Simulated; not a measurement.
## Single-point calculation of InAg3

- system: InAg3 (Pm-3m, 4 atoms in the cell)
- method: DFT PBEsol, scalar-relativistic, plane waves, PAW, no spin polarisation

The structure derives from an entry of the Crystallography Open Database. It belongs to a series of runs on one base structure; here: the database's cell and atoms.

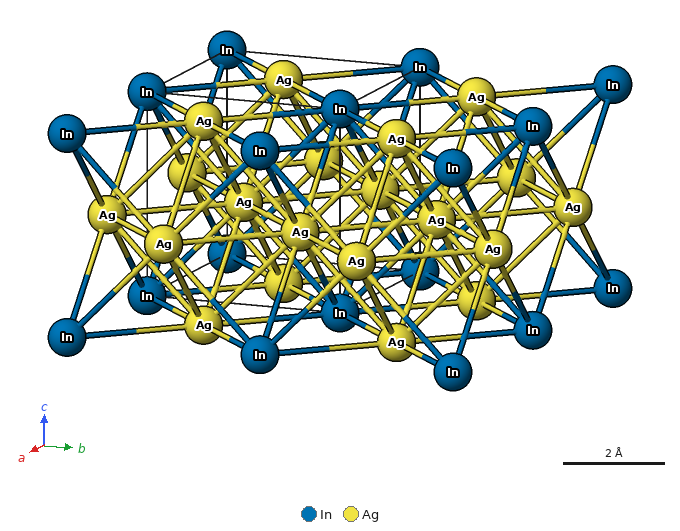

**Figure 1.** The input geometry (ball-and-stick view of the cell of the calculation, repeated 2 × 2 × 1, seen slightly off an axis). An atom can appear more than once, as a periodic image. Near neighbours in the periodic cell (some may lie outside the picture): In has 12 Ag at 2.93 Å; Ag has 8 Ag at 2.93 Å and 4 In at 2.93 Å.

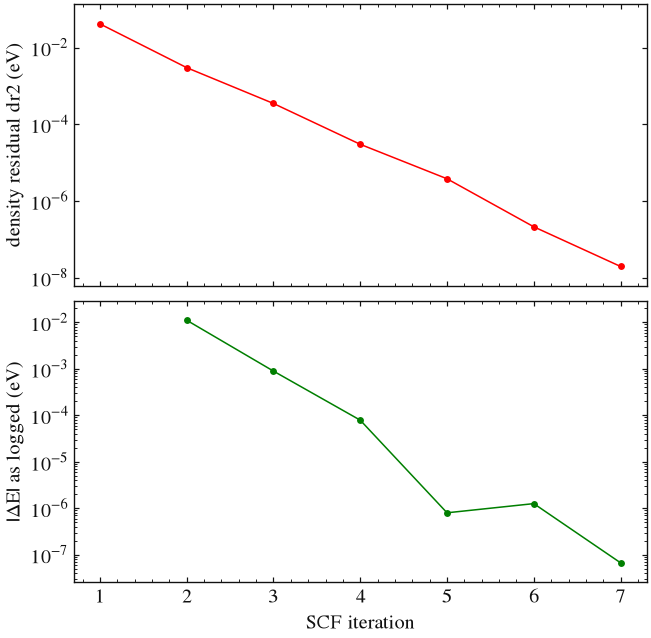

**Figure 2.** Convergence of the self-consistent field: density residual dr2 and size of the energy change against the SCF iteration. The residual falls at every step.

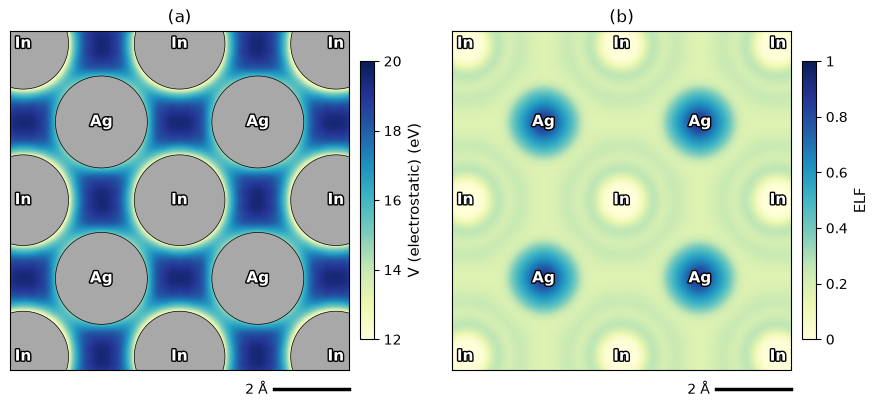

**Figure 3.** (a) electrostatic potential energy of an electron; (b) ELF on the (010) plane of the conventional cell. Grey discs, where drawn, cover atomic cores. The section cuts through In and Ag sites. In–Ag (2.93 Å): the ELF is about 0.25 at the midpoint (no localised pair between them). The strong features right at Ag lie inside the PAW spheres (semicore, d or f shells) and say nothing about bonding. Outside the cores the potential energy rises away from the atoms and is highest about 2.0 Å from the nearest atoms; outside the discs it spans about 7 eV, and its zero is arbitrary. The fields are those of the smooth PAW valence density.

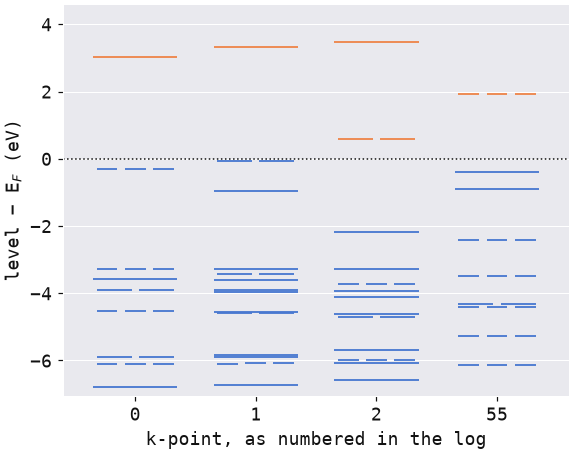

**Figure 4.** Kohn–Sham levels near the Fermi level (dotted) at the few k-points that the log prints; levels within 0.02 eV of each other stand side by side. The system is metallic on the full mesh.

The input and output of the run follow.

**Input file**
```yaml
crystal:
  lattice:
    - [4.144, 0.0, 0.0]
    - [0.0, 4.144, 0.0]
    - [0.0, 0.0, 4.144]
  atoms:
    - { symbol: In, position: [0.0, 0.0, 0.0] }
    - { symbol: Ag, position: [0.0, 0.5, 0.5] }
    - { symbol: Ag, position: [0.5, 0.0, 0.5] }
    - { symbol: Ag, position: [0.5, 0.5, 0.0] }
basis:
  ecutwfc: 420
kpoints:
  mp_grid: { grid: [10, 10, 10] }
hamiltonian:
  xc: pbesol
scf:
  occupations: { method: gaussian, width: 0.1 }
output:
  forces: true
  stress: true
  eigenvalues: true
  populations: true
  write_density: true
  write_potential: true
  elf: true
  volumetric_format: npy
```

Run as:
```bash
dft run input.yaml --threads 1 --pin off --max-ram 2560MiB --backend cpu --events-out ev --progress --plain --runs-dir out
```

**The program's output**
```
Engine: dft, x86_64-unknown-linux-gnu
Pseudopotentials: kind: paw
Pseudopotential: In, paw, valence charge 13, recommended cutoff 420 eV (normal), In.paw
Pseudopotential: Ag, paw, valence charge 19, recommended cutoff 420 eV (normal), Ag.paw
Functional definition: PBEsol
  exchange = pbesol_x
  correlation = pbesol_c
Crystal: 4 atoms, lattice volume = 71.164 Å³
Basis set: ecut = 420 eV, 1357 PW (Γ), exchange–correlation on 60×60×60 points (8 copies of the dense FFT grid, shifted against one another)
Bands: 42, of which v1, the nominal top of the filled ones, is band 35 counted from 1 (34 counted from 0)
Symmetry: 48 space group operations
Space group: Pm-3m (ITA 221), of the structure as read, at distance tolerance 4.1e-5 Å
k-points: 56 of 1000
Non-local potential: In, projectors of the file, l = 0: 2, l = 1: 2, l = 2: 2, l = 3: 2
Non-local potential: Ag, projectors of the file, l = 0: 3, l = 1: 2, l = 2: 2, l = 3: 1
PAW form: soft (Blöchl's): semilocal exchange-correlation on the pseudo side does not see the compensation charge
PAW frozen core: In, regenerated for the run's functional, and the local potential with it (the file was generated under x = pbe(κ = 0.804, μ = 0.2195149727645171), c = pbe(β = 0.06672455060314922))
PAW frozen core: Ag, regenerated for the run's functional, and the local potential with it (the file was generated under x = pbe(κ = 0.804, μ = 0.2195149727645171), c = pbe(β = 0.06672455060314922))
PAW one-centre angular grid: In, 590 points (default); XC on 64 Gauss nodes
PAW one-centre angular grid: Ag, 590 points (default); XC on 64 Gauss nodes
Initial density: superposition of atomic densities (neutral atoms: chi_scale 0, normalization atom), corrected by the library's trained network
Initial wavefunctions: pseudopotential atomic-orbital guess
Functional: x = pbesol(κ = 0.804, μ = 0.12345679012345678), c = pbesol(β = 0.046)
SCF iter   1: F=—  HF=-28092.415773 eV  |F-HF|=—  |Δ(HF+E_count)|=         —  Δρ=8.08e-3  dr2=4.14e-2  ethr=1.77e-3  ⟨swp⟩=6.1  Hψ=8110  notcnv=0  defer=30
preconditioner: auto → Kerker (q_TF=auto, 2.721 Å⁻¹)  [metal: Δε(μ)=0.102 eV  Ē_g=12.191 eV  σ=0.100 eV  W_gap=0.43  n_scr=26 (ndim 8)  ℏωp=29.9 eV  f_vac=0.000  D(μ)=0.90/eV (n_scr^D=0)]
SCF iter   2: F=—  HF=-28092.404702 eV  |F-HF|=—  |Δ(HF+E_count)|=   1.11e-2  Δρ=2.24e-3  dr2=2.99e-3  ethr=5.91e-5  ⟨swp⟩=2.2  Hψ=3853  notcnv=0  defer=31
SCF iter   3: F=—  HF=-28092.403809 eV  |F-HF|=—  |Δ(HF+E_count)|=   8.93e-4  Δρ=8.61e-4  dr2=3.48e-4  ethr=4.27e-6  ⟨swp⟩=2.0  Hψ=2994  notcnv=0  defer=32
SCF iter   4: F=—  HF=-28092.403731 eV  |F-HF|=—  |Δ(HF+E_count)|=   7.86e-5  Δρ=1.64e-4  dr2=3.00e-5  ethr=4.97e-7  ⟨swp⟩=2.4  Hψ=3905  notcnv=0  defer=32
SCF iter   5: F=—  HF=-28092.403730 eV  |F-HF|=—  |Δ(HF+E_count)|=   8.00e-7  Δρ=5.12e-5  dr2=3.79e-6  ethr=4.29e-8  ⟨swp⟩=2.1  Hψ=3355  notcnv=0  defer=32
SCF iter   6: F=—  HF=-28092.403729 eV  |F-HF|=—  |Δ(HF+E_count)|=   1.26e-6  Δρ=1.57e-5  dr2=2.12e-7  ethr=5.42e-9  ⟨swp⟩=2.1  Hψ=3159  notcnv=0  defer=32
SCF iter   7: F=-28092.403729 eV  HF=-28092.403729 eV  |F-HF|=1.25e-8  |Δ(HF+E_count)|=   6.71e-8  Δρ=4.18e-6  dr2=1.96e-8  ethr=1.43e-10  ⟨swp⟩=12.0  Hψ=15042  notcnv=0
SCF 1 converged in 7 iterations: F = -28092.403729 eV  dr2 = 1.96e-8
  greatest PAW one-centre occupation: 1.001 electrons in one spin orbital (limit 2), on the Ag atom at site 3 (counted from 0), in its partial waves of l = 0
SCF converged after 7 iterations
Free energy (F): -28092.403729 eV
Harris-Foulkes:  -28092.403729 eV  (|F-HF|=1.25e-8)
Internal energy: -28092.399011 eV  (E = F + TS)
E sigma→0 (E₀):  -28092.401370 eV
Entropy (-TS):   -0.004717 eV (-1.179 meV/atom)
Fermi energy:    16.627345 eV
--- Per-component energies (eV) ---
  E_band       = -713.726949
  E_kinetic    = 1825.887106
  E_local      = -7820.954356  (includes V_loc(G=0)·N_el)
  E_nonlocal   = 614.851730
  E_hartree    = 3503.146157
  E_xc         = -765.643775
  E_vxc        = -804.555421  (∫ρ·V_xc dr)
  E_paw        = -15587.038243  (= ΣΔE_a)
  E_vpaw       = -1535.238579  (= ΣTr[D̂ρ^β])
  E_aug_tail   = 0.000945  (compensation charges beyond the density's cutoff)
  E_ewald      = -9863.852695
  E_core_change = 1.204120  (= ΣΔE_core)
  E_smearing   = -0.004717  (= −TS)
  E_closure    = -0.000000  (closes the sum)
  Σ components = -28092.403729   (vs F -28092.403729, Δ=0.00e0)
--- Forces (eV/Å), atoms counted from 1 ---
  atom   1  In    -0.00000000    -0.00000000    -0.00000000
  atom   2  Ag     0.00000000     0.00000000     0.00000000
  atom   3  Ag     0.00000000    -0.00000000     0.00000000
  atom   4  Ag     0.00000000    -0.00000000     0.00000000
  max |Σ_I F_I| component: 1.97e-28 eV/Å
--- Stress (GPa, compression-positive) ---
       -0.441030       0.000000       0.000000
       -0.000000      -0.441030       0.000000
        0.000000       0.000000      -0.441030
  P = ⅓ Tr σ = -0.4410 GPa (-4.410 kbar)
--- Band table (eV; the first three rows and the last of 56) ---
  k-point 0: bands = ["-75.7269", "-75.7130", "-75.7130", "-39.2699", "-39.2699", "-39.2699", "-39.2356", "-39.2356", "-39.2356", "-39.1464", "-39.1464", "-39.1464", "1.8717", "1.8717", "1.9088", "1.9088", "1.9088", "7.1293", "9.8523", "10.5184", "10.5184", "10.5184", "10.7363", "10.7363", "12.0919", "12.0919", "12.0919", "12.7161", "12.7161", "13.0585", "13.3483", "13.3483", "13.3483", "16.3214", "16.3214", "16.3214", "19.6662", "21.3721", "21.3721", "24.7232", "24.7232", "24.7232"]
  k-point 1: bands = ["-75.7266", "-75.7133", "-75.7130", "-39.2688", "-39.2688", "-39.2683", "-39.2359", "-39.2359", "-39.2356", "-39.1482", "-39.1472", "-39.1472", "1.8742", "1.8797", "1.9095", "1.9108", "1.9108", "7.2252", "9.9037", "10.5306", "10.5475", "10.5475", "10.7175", "10.7860", "12.0441", "12.0441", "12.0729", "12.6641", "12.7141", "13.0167", "13.2131", "13.2131", "13.3484", "15.6691", "16.5753", "16.5753", "19.9386", "21.3992", "21.9005", "24.4893", "24.5932", "24.5932"]
  k-point 2: bands = ["-75.7258", "-75.7142", "-75.7130", "-39.2657", "-39.2657", "-39.2637", "-39.2369", "-39.2369", "-39.2358", "-39.1532", "-39.1494", "-39.1494", "1.8809", "1.9010", "1.9114", "1.9160", "1.9160", "7.5082", "10.0483", "10.5642", "10.6303", "10.6303", "10.6498", "10.9285", "11.9244", "11.9244", "12.0217", "12.5159", "12.7028", "12.9005", "12.9063", "12.9063", "13.3487", "14.4586", "17.2279", "17.2279", "20.0995", "21.4867", "23.2592", "23.9142", "23.9142", "24.1554"]
  k-point 55: bands = ["-75.7176", "-75.7176", "-75.7176", "-39.2821", "-39.2821", "-39.2821", "-39.2470", "-39.2028", "-39.2028", "-39.2028", "-39.1293", "-39.1293", "1.8739", "1.8739", "1.8739", "1.9919", "1.9919", "8.7816", "10.4856", "10.4856", "10.4856", "11.3509", "11.3509", "11.3509", "12.2103", "12.2103", "12.2103", "12.3208", "12.3208", "13.1273", "13.1273", "13.1273", "14.2222", "14.2222", "14.2222", "15.7286", "16.2348", "18.5619", "18.5619", "18.5619", "30.0095", "30.0095"]
--- Löwdin populations: 4 sites ---
  site symbol       q [e]
     0     In     14.0266
     1     Ag     18.5335
     2     Ag     18.5335
     3     Ag     18.5335
  spilling = 0.005327 (of n_electrons = 70.000000)
```

**File populations.tsv**
```
# site	symbol	l	j	q
# orbitals = lowdin
# n_electrons = 70.000000
# spilling = 0.005327
0	In	0_5S	-	1.396103
0	In	1_5P	-	2.642389
0	In	2_4D	-	9.988111
1	Ag	0_4S	-	1.982535
1	Ag	0_5S	-	0.749261
1	Ag	1_4P	-	5.995301
1	Ag	2_4D	-	9.806415
2	Ag	0_4S	-	1.982535
2	Ag	0_5S	-	0.749261
2	Ag	1_4P	-	5.995301
2	Ag	2_4D	-	9.806415
3	Ag	0_4S	-	1.982535
3	Ag	0_5S	-	0.749261
3	Ag	1_4P	-	5.995301
3	Ag	2_4D	-	9.806415
```

**Key numbers**

```csv
quantity,value
outcome,converged
space group (tolerance 0.01 Å),Pm-3m (221)
electrons treated,70
free energy,−28092.4037 eV
Fermi energy,16.627 eV
gap on the k-point mesh,none (metallic)
pressure,−0.44 GPa
largest force (length of the vector),under 0.001 eV/Å
hardware,"1 thread of Intel Xeon @ 2.50GHz (Skylake/Cascade Lake), 189 GiB of memory available, shared host"
wall time,20 s
peak memory,0.44 GiB
```
